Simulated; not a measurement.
# La₂O₃: electron bands under strain

La₂O₃ (space group P3̄m1, No. 164), with a = 3.931 Å and c = 6.112 Å. Calculated with the LDA functional (a plane-wave cutoff of 420 eV and 6 × 6 × 4 k-points). Changes of the cell edges count from the unstrained cell. Each panel has its zero at its own valence-band top.

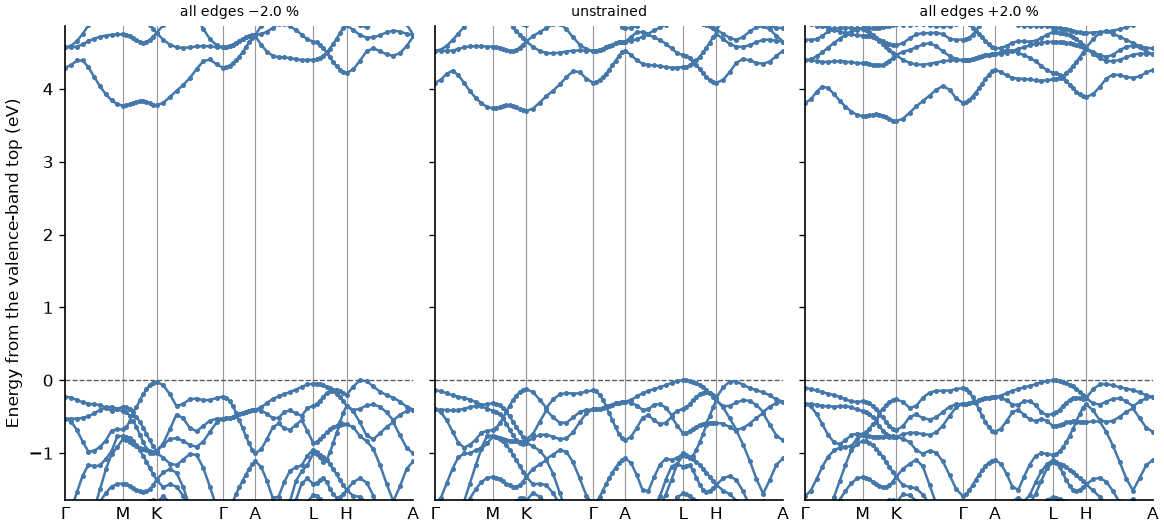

| cell | gap on the path (eV) | smallest vertical gap (eV) | valence top | conduction bottom |
| --- | --- | --- | --- | --- |
| all edges −2.0 % | 3.77 | 3.79 | between H and A (about 20 % of the way from H) | M |
| unstrained | 3.70 | 3.82 | L | K |
| all edges +2.0 % | 3.56 | 3.82 | L | K |

The gap on this path is largest at all edges −2.0 %, 3.77 eV, and smallest at all edges +2.0 %, 3.56 eV. Gaps from LDA tend to fall short of measured ones, often by a third or more.

Run times and hardware (SCF and bands, LDA, La2O3, 5 atoms, k-mesh 6×6×4, cutoff 420 eV): 3 runs, 1.8 to 2.6 s each, on 1 × NVIDIA GB200 (shared by up to 2 runs) with 16 threads of Arm Neoverse V2, shared host.
